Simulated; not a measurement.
System: PbO (Massicot).

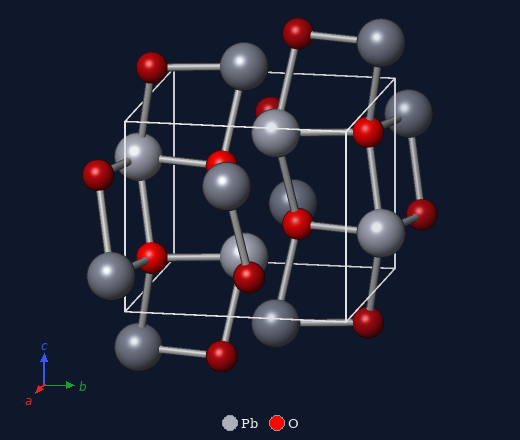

The structure (lead light grey, oxygen red). Some periodic images of atoms are drawn too.

Symmetry: Pbcm, No. 57, orthorhombic system. The conventional cell has a = 5.893 Å, b = 5.490 Å, c = 4.753 Å, α = 90.00°, β = 90.00°, γ = 90.00°. Pb has 4 O at 2.22 to 2.48 Å nearest. Nearest to O lie 4 Pb at 2.22 to 2.48 Å. Farther neighbours and most contacts between anions are not listed.

```cif
data_structure
_symmetry_space_group_name_H-M 'P 1'
_symmetry_Int_Tables_number 1
_cell_length_a 5.8931
_cell_length_b 5.4904
_cell_length_c 4.7528
_cell_angle_alpha 90.000
_cell_angle_beta 90.000
_cell_angle_gamma 90.000
_cell_volume 153.78
loop_
_atom_site_label
_atom_site_type_symbol
_atom_site_fract_x
_atom_site_fract_y
_atom_site_fract_z
_atom_site_occupancy
Pb1 Pb 0.22970 0.98840 0.25000 1
Pb2 Pb 0.77030 0.01160 0.75000 1
Pb3 Pb 0.22970 0.51160 0.75000 1
Pb4 Pb 0.77030 0.48840 0.25000 1
O5 O 0.86530 0.09170 0.25000 1
O6 O 0.13470 0.90830 0.75000 1
O7 O 0.86530 0.40830 0.75000 1
O8 O 0.13470 0.59170 0.25000 1
```

The cell and positions come from the Crystallography Open Database and are kept as given unless a step says otherwise. Spin-orbit coupling is left out unless a run names it.

Gaps computed with an electronic-structure code without a self-energy: r2SCAN 2.51 eV, HSE06 3.01 eV and PBE0 3.67 eV. The mean ε∞ by r2SCAN perturbation theory is 6.19.

Q: What gap should G0W0 on r2SCAN give (4×4×4 mesh, 987 empty bands, screening to 200 eV, PAW set soft_1 files)?

About 3.33 eV: on its mesh the run moves the gap from 2.80 eV by +0.52 eV. Among the scalar-relativistic levels given, HSE06 is nearest (−0.32 eV). One-shot corrections scale roughly with one over ε∞, here 0.16. Bands and cutoff are finite, so the gap is not at the basis limit. The miss can reach some tenths of an eV and take either sign; the mesh is an error of its own. Where an edge is built on 6p states of lead, bismuth or thallium, scalar-relativistic gaps usually stand too wide, by a few tenths to over one eV. The many-body steps are scalar-relativistic: spin-orbit coupling is not in them.

Wall times in the study that this comes from, which may hold more runs than are used here (PbO, 8 atoms), all on 1 × NVIDIA H100 80GB HBM3 (shared by up to 6 runs) with 2 threads of AMD EPYC 7R13 (Zen 3), shared host:

| run | level | k-mesh | cutoff | empty bands | screening cutoff | frequencies | wall time |
| --- | --- | --- | --- | --- | --- | --- | --- |
| SCF and bands | r2SCAN | 4×4×6 | 500 eV | – | – | – | 15 s |
| G0W0 | r2SCAN | 4×4×4 | 500 eV | 987 | 200 eV | contour deformation | 4.2 min |
| SCF and bands | HSE06 | 4×4×4 | 420 eV | – | – | – | 51 s |
| dielectric response | r2SCAN | 4×4×4 | 500 eV | – | – | – | 93 s |
| SCF and bands | PBE0 | 4×4×4 | 420 eV | – | – | – | 52 s |

[Paths, hosts, dates, memory and timing lines, banners, echoed tables and standing remarks are left out of the program output.]

[Logs are printed without paths, hosts, clocks, repeated set-up lines and the standing remarks that a program may print on its own settings, such as how far it seeks lower states.]

[Runs of the session that timed out or met a known fault of the program may be left out.]

[Cells called generated may have been cut or substituted from an entry of the Crystallography Open Database or the Materials Project.]

[Hosts, paths, dates, database ids (printed as entryN), source tags and the programs' standing remarks are cut or masked in the printed files.]
